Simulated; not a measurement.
**Single-point calculation, with input and output: CH8OSi2**

- system: CH8OSi2
- method: RKS PBE0-D4/def2-TZVPP

The geometry is the reactant side of a reaction. The reaction was set up to form O2–H4 and to break Si1–O2 and C3–H4 (atoms counted from 1 in the order of the input); sticks are drawn by distance alone. The geometry comes from this level: PBE0-D4/def2-TZVP.

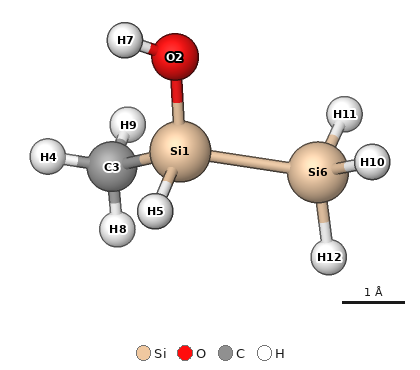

Fig. 1: The structure (ball-and-stick view, seen at a tilt; atoms are numbered from 1 in the order of the input). Bond lengths as drawn: C–H 1.09 Å, C–Si 1.87 Å, H–O 0.96 Å, H–Si 1.49 to 1.50 Å, O–Si 1.66 Å and Si–Si 2.34 Å.

### Key numbers

- outcome: converged
- total energy: −18962.9035 eV
- mean-field energy: −18962.6966 eV
- dispersion energy: −0.2069 eV
- SCF solution under orbital rotations: stable
- HOMO: −7.84 eV
- LUMO: −0.04 eV
- hardware: 4 threads of Arm Neoverse V2, 23 GiB of memory available, shared host
- wall time: 2.8 s (CPU time 10 s)
- peak memory: 0.62 GiB

### Input
```yaml
crystal:
  periodic: [false, false, false]
  atoms:
    - {symbol: Si, position_ang: [-0.244183, 0.607262, 0.001282]}
    - {symbol: O, position_ang: [0.027102, 1.399582, 1.430853]}
    - {symbol: C, position_ang: [1.313567, 0.445390, -1.018572]}
    - {symbol: H, position_ang: [1.712970, 1.427789, -1.285964]}
    - {symbol: H, position_ang: [-1.250806, 1.354605, -0.814534]}
    - {symbol: Si, position_ang: [-1.107788, -1.487648, 0.591863]}
    - {symbol: H, position_ang: [0.249529, 2.330618, 1.387853]}
    - {symbol: H, position_ang: [1.104808, -0.092870, -1.947565]}
    - {symbol: H, position_ang: [2.086665, -0.101169, -0.473669]}
    - {symbol: H, position_ang: [-2.363007, -1.357283, 1.379538]}
    - {symbol: H, position_ang: [-0.120005, -2.261928, 1.393101]}
    - {symbol: H, position_ang: [-1.408852, -2.264447, -0.643985]}
basis:
  gaussian: {orbitals: def2-TZVPP}
hamiltonian: {xc: pbe0, dispersion: d4}
output: {orbitals: {seedname: orbitals}}
```

Run as:
```bash
dft run in.yaml --threads 4 --pin off --events-out ev --progress --plain --max-ram 9574MiB
```

### What the program printed
```
Functional definition: PBE0
  name "PBE0"
  cite "Adamo & Barone, J. Chem. Phys. 110, 6158 (1999) doi:10.1063/1.478522"
  cite "Perdew, Burke & Ernzerhof, Phys. Rev. Lett. 77, 3865 (1996) doi:10.1103/PhysRevLett.77.3865"
  parent pbe
  parameter a = 0.25
  parameter kappa = 0.804
  parameter beta = 0.06672455060314922
  exchange = (1 - a)*pbe_x(kappa = kappa, mu = beta*pi^2/3) + a*exact_x
  correlation = pbe_c(beta = beta)
1385 factors; their error is unknown
mean field evaluation 1: about -18954.1559 eV, gradient 6.7e1 eV
mean field evaluation 2: about -18946.4301 eV, gradient 9.1e1 eV
mean field evaluation 4: about -18962.6221 eV, gradient 4.4e0 eV
mean field evaluation 8: about -18962.6629 eV, gradient 2.3e-2 eV
mean field -18962.69653402 eV, -696.8662442478 hartree, gradient 7.0e-5 eV, S^2 0.000000; 0 other end points of the search recorded, 0 dependent functions left out
reference -18962.69657007 eV, -696.8662455726 hartree; 25, 25 occupied and 233, 233 virtual orbitals, 1385 factors
Total energy: -18962.90347463 eV, -696.8738491752 hartree
```

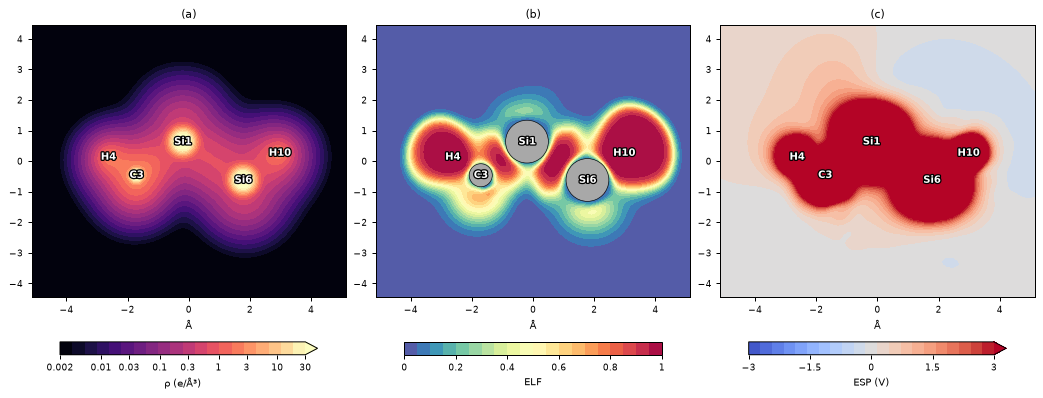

Fig. 2: (a) electron density; (b) electron localisation function; (c) molecular electrostatic potential on the plane of atoms C3, Si1 and Si6. Grey discs, where drawn, cover atomic cores. Si–H (1.49 Å): ρ is about 0.8 e/Å³ halfway; the ELF climbs to about 1 towards the hydrogen. The potential has no marked negative region in this plane.

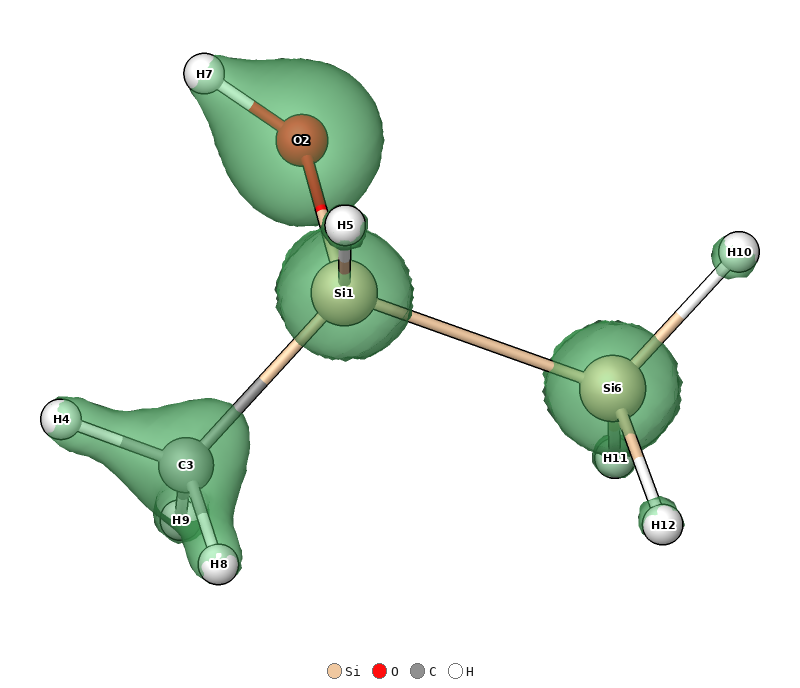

Fig. 3: Isosurface of the total electron density at 1.5 e/Å³ (green), seen at a tilt. At this value the surface falls into eight separate pieces. It is pinched off along the Si–O (1.66 Å), C–Si (1.87 Å) and Si–Si (2.34 Å) contacts. On the grid the lowest density along these lines, outside the cores, is 0.99 e/Å³ (Si–O, 1.66 Å), 0.83 e/Å³ (C–Si, 1.87 Å), 0.66 e/Å³ (Si–Si, 2.34 Å) and 2.5 e/Å³ (O–H, 0.96 Å).

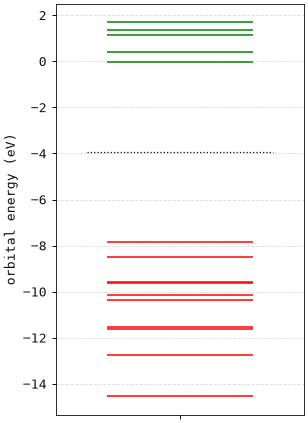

Fig. 4: Orbital energies near the frontier; the dotted line parts filled from empty levels, and levels within 0.02 eV of each other stand side by side. Highest filled −7.84 eV, lowest empty −0.04 eV, 7.80 eV apart.
